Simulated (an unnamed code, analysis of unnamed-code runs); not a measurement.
**Li3VO4 (Pmn2_1): V_O (site 2), q = +1**

One charge state (+1) of a vacancy in Li3VO4 (Pmn2_1), run in a cell of 128 host atoms with 1 O taken out.

Main program and level: unnamed code; plane-wave PAW DFT, LDA; relaxation and single points of a defect supercell at fixed charge in a uniform background.

## 1. Set-up

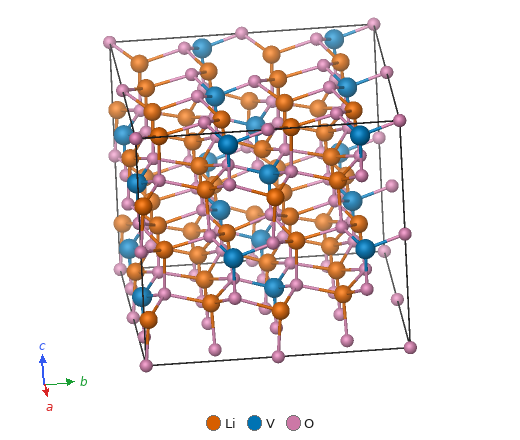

The cell as given, slightly off an axis (lithium orange, vanadium blue, oxygen pink). Bonds to atoms that aren't drawn are left out. Some periodic images of atoms are drawn too.

The cell holds 127 atoms: 48 Li, 16 V and 63 O. Cell: a = 12.377 Å, b = 10.656 Å, c = 9.629 Å, α = 90.0°, β = 90.0°, γ = 90.0°. It derives from Li3VO4 (space group Pmn2_1). Nearest the centre at fractional (0.250, 0.568, 0.305): V8 at 1.70 Å, Li35 at 1.92 Å, Li34 at 1.92 Å, Li52 at 1.94 Å, O16 at 2.76 Å, O12 at 2.81 Å, O13 at 2.81 Å, Li37 at 2.89 Å. The cell carries charge +1.

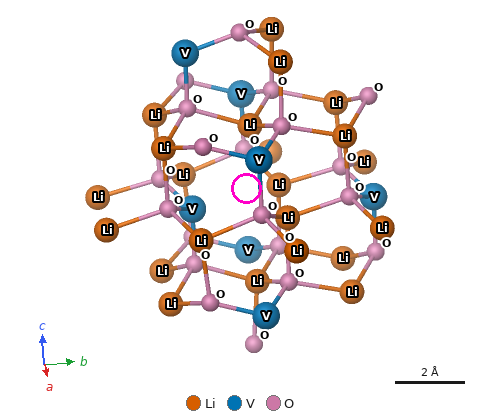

The atoms within 5 Å of the centre. A ring marks the centre wherever it is empty.

Screening for the image-charge correction: ε∞ = (3.25, 3.13, 3.33), ε0 = (6.65, 6.29, 7.70), from a response run on this crystal (DFPT, PBEsol) at that run's own cell.

The cell's shortest repeat is 9.6 Å.

The run is spin-polarised, with the moment locked to 1 μB.

## 2. Geometry, LDA

Each atom starts 0.08 Å or so off its site in a random direction: a symmetric start keeps its symmetry, and would miss off-centre moves and Jahn–Teller distortions. Forces are taken at the zone centre alone. The cell holds 1 electron fewer than the neutral one, with a uniform background that keeps it neutral on the whole. The electron count is odd, so at least one spin is unpaired; this run locks the moment at 1 μB.

qp1_M1.relax_smeared/input.yaml reads:

```yaml
crystal:
  lattice:
    - [6.18849639, 0.0, 0.0]
    - [0.0, 5.3281041, 0.0]
    - [0.0, 0.0, 4.81457782]
  atoms:
    - { symbol: Li, position: [0.247425, 0.66717686, 0.01086476] }
    - { symbol: Li, position: [0.252575, 0.33282314, 0.51086476] }
    - { symbol: Li, position: [0.747425, 0.33282314, 0.51086476] }
    - { symbol: Li, position: [0.752575, 0.66717686, 0.01086476] }
    - { symbol: Li, position: [0.5, 0.16935852, 0.01129038] }
    - { symbol: Li, position: [0.0, 0.83064148, 0.51129038] }
    - { symbol: V, position: [0.0, 0.16893269, 0.00149756] }
    - { symbol: V, position: [0.5, 0.83106731, 0.50149756] }
    - { symbol: O, position: [0.2270665, 0.32074989, 0.11126628] }
    - { symbol: O, position: [0.0, 0.17122012, 0.64871975] }
    - { symbol: O, position: [0.7729335, 0.32074989, 0.11126628] }
    - { symbol: O, position: [0.2729335, 0.67925011, 0.61126628] }
    - { symbol: O, position: [0.7270665, 0.67925011, 0.61126628] }
    - { symbol: O, position: [0.5, 0.13528859, 0.61002623] }
    - { symbol: O, position: [0.0, 0.86471141, 0.11002623] }
    - { symbol: O, position: [0.5, 0.82877988, 0.14871975] }
  supercell: [2, 2, 2]
  defects: [{ vacancy: 45 }]
total_charge: 1
basis:
  ecutwfc: 420
  xc_grid: 2
hamiltonian:
  xc: lda
kpoints:
  mp_grid: { grid: [1, 1, 1] }
magnetization:
  spin_polarized: true
  initial_magnetization: 1
  spin_locking: { lock_magnetization: hard }
scf:
  occupations: { method: fermi_dirac, width: 0.01 }
  max_iter: 60
output:
  forces: true
  charged_corrections: { epsilon: [3.25, 3.13, 3.33], static_epsilon: [6.65, 6.29, 7.7] }
relax:
  f_tol: 0.01
  max_steps: 80
  random_displacement: { amplitude: 0.08, seed: 7 }
checkpoint:
  write: "../qp1_M1.relax_smeared.run"
  compress: false
  write_wavefunctions: true
  write_every: 100000
```

Started as:

```sh
> dft run input.yaml --threads 4 --pin off --max-ram 15073MiB --backend cpu --events-out ev --progress --plain --runs-dir out
```

Numbers of over 12 decimals in the logs are rounded to 6 here.

Output:

```text
[... repeated set-up lines and file paths are left out, and long positions are rounded to six places ...]
Engine: dft, aarch64-unknown-linux-gnu
Pseudopotentials: kind: paw
Pseudopotential: Li, paw, valence charge 3, recommended cutoff 420 eV (normal), Li.paw
Pseudopotential: V, paw, valence charge 13, recommended cutoff 420 eV (normal), V.paw
Pseudopotential: O, paw, valence charge 6, recommended cutoff 420 eV (normal), O.paw
Functional definition: SPW92
  exchange = slater_x
  correlation = pw_c
Crystal: 127 atoms, lattice volume = 1270.007 Å³
Basis set: ecut = 420 eV, 24799 PW (Γ), exchange–correlation on 180×144×144 points (8 copies of the dense FFT grid, shifted against one another)
Bands: 492, of which v1, the nominal top of the filled ones, is band 365 counted from 1 (364 counted from 0)
Symmetry: 1 space group operations
k-points: 1
Non-local potential: Li, projectors of the file, l = 0: 3, l = 1: 2, l = 2: 1
Non-local potential: V, projectors of the file, l = 0: 3, l = 1: 2, l = 2: 3, l = 3: 1
Non-local potential: O, projectors of the file, l = 0: 2, l = 1: 2, l = 2: 1
PAW form: soft (Blöchl's): semilocal exchange-correlation on the pseudo side does not see the compensation charge
PAW frozen core: V, regenerated for the run's functional, and the local potential with it (the file was generated under x = pbe(κ = 0.804, μ = 0.219515), c = pbe(β = 0.066725))
PAW frozen core: O, regenerated for the run's functional, and the local potential with it (the file was generated under x = pbe(κ = 0.804, μ = 0.219515), c = pbe(β = 0.066725))
PAW one-centre angular grid: Li, 110 points (default); XC on 64 Gauss nodes
PAW one-centre angular grid: V, 590 points (default); XC on 64 Gauss nodes
PAW one-centre angular grid: O, 110 points (default); XC on 64 Gauss nodes
Initial density: superposition of atomic densities (chi_scale 0.1, normalization cell, long waves kept (reshape's long-wave potential 0.37 eV rms))
Starting moments: Σ|m| = 1 μB on 127 of 127 sites
Initial wavefunctions: pseudopotential atomic-orbital guess
Functional: x = slater, c = lda
SCF iter   1: F=—  HF=-90598.609750 eV  |F-HF|=—  |Δ(HF+E_count)|=         —  Δρ=5.25e-2 (↑5.25e-2 ↓5.21e-2)  dr2=1.82e2  dr2_m=1.33e-1  M=1.000 μB ∫|m|=1.045 μB  β_m=0.30  ethr=3.10e-3  ⟨swp⟩=5.0  Hψ=3182  notcnv=0  defer=66
preconditioner: auto → Resta (q_TF=auto, 2.487 Å⁻¹)  ε∞=5.2  [insulator: Δε(μ)=0.041 eV  Ē_g=11.475 eV  σ=0.010 eV  W_gap=0.77  n_scr=334 (ndim 8)  ℏωp=23.4 eV  f_vac=0.000  D(μ)=21.27/eV (n_scr^D=106)  ε∞_Penn≈5.2]
spin=Collinear: Resta preconditioning applied to the charge; magnetization (m = ρ↑ − ρ↓) channel mixes plain (no charge-response kernel on spin).
SCF iter   2: F=—  HF=-90580.645851 eV  |F-HF|=—  |Δ(HF+E_count)|=    1.80e1  Δρ=3.02e-2 (↑2.80e-2 ↓3.02e-2)  dr2=4.46e1  dr2_m=1.17e-1  M=1.000 μB ∫|m|=1.081 μB  β_m=0.29  ethr=3.10e-3  ⟨swp⟩=4.0  Hψ=1912  notcnv=0  defer=230
SCF iter   3: F=—  HF=-90574.893987 eV  |F-HF|=—  |Δ(HF+E_count)|=    5.75e0  Δρ=1.66e-2 (↑1.58e-2 ↓1.66e-2)  dr2=1.38e1  dr2_m=1.30e-1  M=1.000 μB ∫|m|=1.081 μB  β_m=0.48  ethr=3.10e-3  ⟨swp⟩=3.0  Hψ=1744  notcnv=0  defer=246
SCF iter   4: F=—  HF=-90572.297653 eV  |F-HF|=—  |Δ(HF+E_count)|=    2.60e0  Δρ=6.87e-3 (↑6.87e-3 ↓6.73e-3)  dr2=2.33e0  dr2_m=5.92e-3  M=1.000 μB ∫|m|=1.133 μB  β_m=0.54  ethr=1.89e-3  ⟨swp⟩=3.0  Hψ=1494  notcnv=0  defer=244
SCF iter   5: F=—  HF=-90572.132560 eV  |F-HF|=—  |Δ(HF+E_count)|=   1.65e-1  Δρ=4.16e-3 (↑4.16e-3 ↓4.15e-3)  dr2=9.84e-1  dr2_m=2.71e-3  M=1.000 μB ∫|m|=1.177 μB  β_m=0.49  ethr=3.19e-4  ⟨swp⟩=2.0  Hψ=1528  notcnv=0  defer=246
SCF iter   6: F=—  HF=-90572.052580 eV  |F-HF|=—  |Δ(HF+E_count)|=   8.00e-2  Δρ=2.18e-3 (↑2.18e-3 ↓1.96e-3)  dr2=2.40e-1  dr2_m=3.55e-3  M=1.000 μB ∫|m|=1.189 μB  β_m=0.51  ethr=1.35e-4  ⟨swp⟩=4.0  Hψ=2047  notcnv=0  defer=244
SCF iter   7: F=—  HF=-90572.043137 eV  |F-HF|=—  |Δ(HF+E_count)|=   9.44e-3  Δρ=9.54e-4 (↑9.54e-4 ↓9.09e-4)  dr2=4.67e-2  dr2_m=7.91e-4  M=1.000 μB ∫|m|=1.189 μB  β_m=0.53  ethr=3.29e-5  ⟨swp⟩=3.5  Hψ=1357  notcnv=0  defer=244
SCF iter   8: F=—  HF=-90572.045836 eV  |F-HF|=—  |Δ(HF+E_count)|=   2.70e-3  Δρ=4.35e-4 (↑4.24e-4 ↓4.35e-4)  dr2=9.86e-3  dr2_m=2.88e-5  M=1.000 μB ∫|m|=1.187 μB  β_m=0.53  ethr=6.41e-6  ⟨swp⟩=3.5  Hψ=1359  notcnv=0  defer=244
SCF iter   9: F=—  HF=-90572.047037 eV  |F-HF|=—  |Δ(HF+E_count)|=   1.20e-3  Δρ=3.02e-4 (↑2.96e-4 ↓3.02e-4)  dr2=5.24e-3  dr2_m=4.93e-6  M=1.000 μB ∫|m|=1.186 μB  β_m=0.49  ethr=1.35e-6  ⟨swp⟩=3.0  Hψ=1353  notcnv=0  defer=244
SCF iter  10: F=—  HF=-90572.046784 eV  |F-HF|=—  |Δ(HF+E_count)|=   2.52e-4  Δρ=1.07e-4 (↑1.01e-4 ↓1.07e-4)  dr2=5.34e-4  dr2_m=2.53e-6  M=1.000 μB ∫|m|=1.185 μB  β_m=0.54  ethr=7.19e-7  ⟨swp⟩=3.0  Hψ=1349  notcnv=0  defer=244
SCF iter  11: F=—  HF=-90572.049560 eV  |F-HF|=—  |Δ(HF+E_count)|=   2.78e-3  Δρ=4.70e-5 (↑4.70e-5 ↓4.26e-5)  dr2=1.19e-4  dr2_m=6.77e-7  M=1.000 μB ∫|m|=1.184 μB  β_m=0.52  ethr=7.32e-8  ⟨swp⟩=2.0  Hψ=1575  notcnv=0  defer=244
SCF iter  12: F=—  HF=-90572.049562 eV  |F-HF|=—  |Δ(HF+E_count)|=   1.54e-6  Δρ=3.57e-5 (↑3.57e-5 ↓3.38e-5)  dr2=7.26e-5  dr2_m=7.84e-7  M=1.000 μB ∫|m|=1.184 μB  β_m=0.48  ethr=1.64e-8  ⟨swp⟩=2.0  Hψ=1469  notcnv=0  defer=244
SCF iter  13: F=—  HF=-90572.049558 eV  |F-HF|=—  |Δ(HF+E_count)|=   3.33e-6  Δρ=1.49e-5 (↑1.49e-5 ↓1.43e-5)  dr2=1.32e-5  dr2_m=1.40e-7  M=1.000 μB ∫|m|=1.184 μB  β_m=0.54  ethr=9.95e-9  ⟨swp⟩=2.5  Hψ=1246  notcnv=0  defer=244
SCF iter  14: F=—  HF=-90572.049559 eV  |F-HF|=—  |Δ(HF+E_count)|=   8.06e-7  Δρ=1.12e-5 (↑1.10e-5 ↓1.12e-5)  dr2=7.64e-6  dr2_m=2.90e-8  M=1.000 μB ∫|m|=1.184 μB  β_m=0.52  ethr=1.81e-9  ⟨swp⟩=2.0  Hψ=1233  notcnv=0  defer=244
SCF iter  15: F=—  HF=-90572.049559 eV  |F-HF|=—  |Δ(HF+E_count)|=   3.94e-8  Δρ=8.12e-6 (↑7.98e-6 ↓8.12e-6)  dr2=3.98e-6  dr2_m=1.52e-9  M=1.000 μB ∫|m|=1.184 μB  β_m=0.41  ethr=1.05e-9  ⟨swp⟩=2.0  Hψ=1336  notcnv=0  defer=244
SCF iter  16: F=-90572.049558 eV  HF=-90572.049559 eV  |F-HF|=1.94e-7  |Δ(HF+E_count)|=   5.17e-7  Δρ=2.47e-6 (↑2.47e-6 ↓2.25e-6)  dr2=3.41e-7  dr2_m=5.83e-9  M=1.000 μB ∫|m|=1.183 μB  ethr=3.43e-10  ⟨swp⟩=3.0  Hψ=1778  notcnv=0
SCF 1 converged in 16 iterations: F = -90572.049558 eV  dr2 = 3.41e-7
  greatest PAW one-centre occupation: 1.000 electrons in one spin orbital (limit 2), on the Li atom at site 81 (counted from 0), in its partial waves of l = 0
relax step   1: F+E_penalty+E_count = -90572.04955845 eV  Δ(F+E_penalty+E_count) = +0.000e0 eV  max|allowed force component| = 8.047e0 eV/Å  Δτ_max = 0.0000 Å  (16 SCF iters, dr2 threshold 2.50e-6 eV, accepted)
[... the SCF cycles and remarks between the steps are left out from here to the last step ...]
relax step   2: F+E_penalty+E_count = -90577.33107421 eV  Δ(F+E_penalty+E_count) = -5.282e0 eV  max|allowed force component| = 3.481e0 eV/Å  Δτ_max = 0.1948 Å  (9 SCF iters, dr2 threshold 1.00e-4 eV, accepted)
relax step   3: F+E_penalty+E_count = -90579.28268772 eV  Δ(F+E_penalty+E_count) = -1.952e0 eV  max|allowed force component| = 5.815e-1 eV/Å  Δτ_max = 0.1949 Å  (8 SCF iters, dr2 threshold 1.00e-4 eV, accepted)
relax step   4: F+E_penalty+E_count = -90579.44984917 eV  Δ(F+E_penalty+E_count) = -1.672e-1 eV  max|allowed force component| = 3.799e-1 eV/Å  Δτ_max = 0.1755 Å  (8 SCF iters, dr2 threshold 2.11e-5 eV, accepted)
relax step   5: F+E_penalty+E_count = -90579.32849622 eV  Δ(F+E_penalty+E_count) = +1.214e-1 eV  max|allowed force component| = 7.977e-1 eV/Å  Δτ_max = 0.2000 Å  (9 SCF iters, dr2 threshold 9.02e-6 eV, rejected (line search))
relax step   6: F+E_penalty+E_count = -90579.47870781 eV  Δ(F+E_penalty+E_count) = -2.886e-2 eV  max|allowed force component| = 3.011e-2 eV/Å  Δτ_max = 0.0534 Å  (12 SCF iters, accepted)
SCF iter   1: F=—  HF=-90579.477208 eV  |F-HF|=—  |Δ(HF+E_count)|=         —  Δρ=1.82e-4 (↑1.77e-4 ↓1.82e-4)  dr2=1.43e-3  dr2_m=6.99e-6  M=1.000 μB ∫|m|=1.179 μB  β_m=0.30  ethr=2.80e-6  ⟨swp⟩=4.0  Hψ=2280  notcnv=0  defer=245
SCF iter   2: F=—  HF=-90579.477084 eV  |F-HF|=—  |Δ(HF+E_count)|=   1.25e-4  Δρ=1.16e-4 (↑1.16e-4 ↓1.16e-4)  dr2=4.85e-4  dr2_m=4.48e-6  M=1.000 μB ∫|m|=1.179 μB  β_m=0.42  ethr=1.96e-7  ⟨swp⟩=1.0  Hψ=1132  notcnv=0  defer=245
SCF iter   3: F=—  HF=-90579.477048 eV  |F-HF|=—  |Δ(HF+E_count)|=   3.61e-5  Δρ=6.94e-5 (↑6.69e-5 ↓6.94e-5)  dr2=2.33e-4  dr2_m=8.69e-7  M=1.000 μB ∫|m|=1.178 μB  β_m=0.48  ethr=6.65e-8  ⟨swp⟩=2.0  Hψ=1371  notcnv=0  defer=245
SCF iter   4: F=—  HF=-90579.476791 eV  |F-HF|=—  |Δ(HF+E_count)|=   2.57e-4  Δρ=2.86e-5 (↑2.86e-5 ↓2.63e-5)  dr2=4.53e-5  dr2_m=8.69e-8  M=1.000 μB ∫|m|=1.178 μB  β_m=0.43  ethr=3.19e-8  ⟨swp⟩=2.0  Hψ=1407  notcnv=0  defer=245
SCF iter   5: F=—  HF=-90579.479528 eV  |F-HF|=—  |Δ(HF+E_count)|=   2.74e-3  Δρ=1.03e-5 (↑1.03e-5 ↓1.03e-5)  dr2=4.27e-6  dr2_m=3.49e-8  M=1.000 μB ∫|m|=1.178 μB  β_m=0.66  ethr=6.21e-9  ⟨swp⟩=2.0  Hψ=1432  notcnv=0  defer=245
SCF iter   6: F=—  HF=-90579.479528 eV  |F-HF|=—  |Δ(HF+E_count)|=   3.18e-7  Δρ=9.14e-6 (↑9.14e-6 ↓8.35e-6)  dr2=4.39e-6  dr2_m=4.95e-9  M=1.000 μB ∫|m|=1.178 μB  β_m=0.66  ethr=5.86e-10  ⟨swp⟩=2.0  Hψ=1428  notcnv=0  defer=245
SCF iter   7: F=—  HF=-90579.479528 eV  |F-HF|=—  |Δ(HF+E_count)|=   4.82e-7  Δρ=2.66e-6 (↑2.66e-6 ↓2.31e-6)  dr2=3.30e-7  dr2_m=2.98e-9  M=1.000 μB ∫|m|=1.178 μB  β_m=0.68  ethr=5.86e-10  ⟨swp⟩=2.0  Hψ=1403  notcnv=0  defer=245
SCF iter   8: F=-90579.479528 eV  HF=-90579.479528 eV  |F-HF|=3.53e-8  |Δ(HF+E_count)|=   9.69e-9  Δρ=1.10e-6 (↑1.10e-6 ↓1.10e-6)  dr2=6.55e-8  dr2_m=1.75e-10  M=1.000 μB ∫|m|=1.178 μB  ethr=1.37e-11  ⟨swp⟩=3.0  Hψ=2348  notcnv=0
SCF 7 converged in 8 iterations: F = -90579.479528 eV  dr2 = 6.55e-8
relax step   7: F+E_penalty+E_count = -90579.47952752 eV  Δ(F+E_penalty+E_count) = -8.197e-4 eV  max|allowed force component| = 5.968e-3 eV/Å  Δτ_max = 0.0155 Å  (8 SCF iters, accepted)
NSCF: frozen V_eff on 1 k-points
the band table was solved once a step of the walk had ended and its energy, with any forces and stress, was formed, with the checks that follow a solve (3517 applications of the Hamiltonian). They found nothing against the state; [...]
SCF converged after 8 iterations
Stability checked in part: among states of this total moment the steps that led to this state did not find it unstable. No probe was made; neither looks for a lower state of another moment (fixed_total_moment; see scf.lower_state_search)
Magnetization: 1.0000 μB (365.0000 up, 364.0000 down)
Absolute magnetization: 1.1788 μB (∫|ρ↑−ρ↓|, with the PAW one-centre terms)
Spin contamination: 0.0051 ħ² per cell (⟨S²⟩ above its minimum at these occupations)
Per-site moments (μB) at R_I (Å): [(-9.999569333813729e-5, 0.783913), (-8.25006573327164e-5, 0.774485), (-8.287890436216682e-5, 0.774554), [... 124 left out ...]
Free energy (F): -90579.479528 eV
Harris-Foulkes:  -90579.479528 eV  (|F-HF|=3.53e-8)
Internal energy: -90579.479528 eV  (E = F + TS)
E sigma→0 (E₀):  -90579.479528 eV
Fermi energy:    5.560357 (↑ 5.798974, ↓ 4.678929) eV
--- Per-component energies (eV) ---
  E_band       = -9626.292746
  E_kinetic    = 17494.319677
  E_local      = -56897.095667  (includes V_loc(G=0)·N_el)
  E_nonlocal   = 839.543780
  E_hartree    = 22065.576817
  E_xc         = -7168.775037
  E_vxc        = -9205.689644  (∫ρ·V_xc dr)
  E_paw        = -27110.630422  (= ΣΔE_a)
  E_vpaw       = -5988.690451  (= ΣTr[D̂ρ^β])
  E_aug_tail   = 0.160908  (compensation charges beyond the density's cutoff)
  E_ewald      = -39814.224033
  E_core_change = 11.644450  (= ΣΔE_core)
  E_smearing   = -0.000000  (= −TS)
  E_closure    = -0.000000  (closes the sum)
  E_deformation_potential = 15.779719  (in the stress; not in F)
  Σ components = -90579.479528   (vs F -90579.479528, Δ=0.00e0)
--- Forces (eV/Å), atoms counted from 1 ---
  atom   1  Li     0.00186704     0.00253073    -0.00049745
  atom   2  Li    -0.00109210     0.00046716    -0.00095371
  [... 5 atoms left out ...]
  atom   8  V      0.00077205     0.00344800    -0.00350344
  [... 3 atoms left out ...]
  atom  12  O     -0.00102519    -0.00093650     0.00344805
  atom  13  O      0.00083561    -0.00159586     0.00233836
  [... 2 atoms left out ...]
  atom  16  O      0.00090322     0.00040785    -0.00370074
  [... 15 atoms left out ...]
  atom  32  O      0.00093005     0.00089442     0.00480314
  [... 1 atom left out ...]
  atom  34  Li    -0.00069138     0.00125076     0.00319061
  atom  35  Li     0.00282224     0.00176828     0.00214092
  [... 1 atom left out ...]
  atom  37  Li     0.00061715    -0.00396330     0.00029307
  [... 5 atoms left out ...]
  atom  43  O     -0.00078376     0.00251899     0.00040837
  [... 8 atoms left out ...]
  atom  52  Li    -0.00001927    -0.00007901    -0.00392039
  [... 75 atoms left out ...]
  max |Σ_I F_I| component: 1.67e-5 eV/Å
--- Charged-cell corrections in eV (Makov–Payne, q = +1.000 e, ε = [6.650, 6.290, 7.700]) ---
  F (periodic)     = -90579.479528  (uncorrected; the corrections below are reported, never added to it)
  E_corr1          = +0.267545  (monopole, q²α_M/2ε̄L, of the cell on which ε is isotropic)
  F Makov-Payne    = -90579.211983  (F + E_corr1; no measured alignment; for a localised charge, not one spread in a band: unchecked)
  no potential alignment in this run, which stands beside a crystal: run the host's input off dft write-host-input, and read the two finished runs by dft place-levels (neither reads a slab, a wire or a sheet, whose cell leaves a vacuum)
--- Band table (eV) ---
  k-point 0 ↑: bands = ["-59.5542", "-59.3656", "-59.2610", "-59.2549", [... 484 left out ...] "14.2465", "14.2496", "14.2845", "14.3363"]
  k-point 0 ↓: bands = ["-59.3616", "-59.2592", "-59.2538", "-59.2534", [... 484 left out ...] "14.2478", "14.2604", "14.2885", "14.3403"]
--- Relaxed structure (7 steps of the walk, 6 accepted, 0 SCFs on fresh bases) ---
  F+E_penalty+E_count = -90579.47952752 eV   max|allowed force component| = 5.968e-3 eV/Å
  atoms:
    - { symbol: Li, position: [0.121933, 0.332600, 0.002374] }
    - { symbol: Li, position: [0.124115, 0.163331, 0.255164] }
    [... 5 atoms left out ...]
    - { symbol: V, position: [0.250109, 0.400476, 0.246450] }
    [... 3 atoms left out ...]
    - { symbol: O, position: [0.134416, 0.339038, 0.307209] }
    - { symbol: O, position: [0.365823, 0.339089, 0.307214] }
    [... 2 atoms left out ...]
    - { symbol: O, position: [0.250104, 0.418691, 0.073519] }
    [... 15 atoms left out ...]
    - { symbol: O, position: [0.250127, 0.411826, 0.570763] }
    [... 1 atom left out ...]
    - { symbol: Li, position: [0.104901, 0.683571, 0.243987] }
    - { symbol: Li, position: [0.395264, 0.683481, 0.244068] }
    [... 1 atom left out ...]
    - { symbol: Li, position: [0.250133, 0.588720, -0.005706] }
    [... 5 atoms left out ...]
    - { symbol: O, position: [0.385247, 0.659581, 0.053234] }
    [... 8 atoms left out ...]
    - { symbol: Li, position: [0.250141, 0.590654, 0.562766] }
    [... 75 atoms left out ...]
```

The job ended after 5.5 min (4 threads of Arm Neoverse V1, shared host; peak memory 3.6 GiB).

(Part 1 of 2 ends here.)

[Logs are printed without paths, hosts, clocks, repeated set-up lines and the standing remarks that a program may print on its own settings, such as how far it seeks lower states.]

[Hosts, paths, dates, database ids (printed as entryN), source tags and the programs' standing remarks are cut or masked in the printed files.]

[A defect's name tells the site on which it was built; relaxed atoms can leave that site.]

[For some hosts the program warned that the k-mesh of the response run may be too coarse for force constants and the static dielectric constant; such warnings are not shown here.]
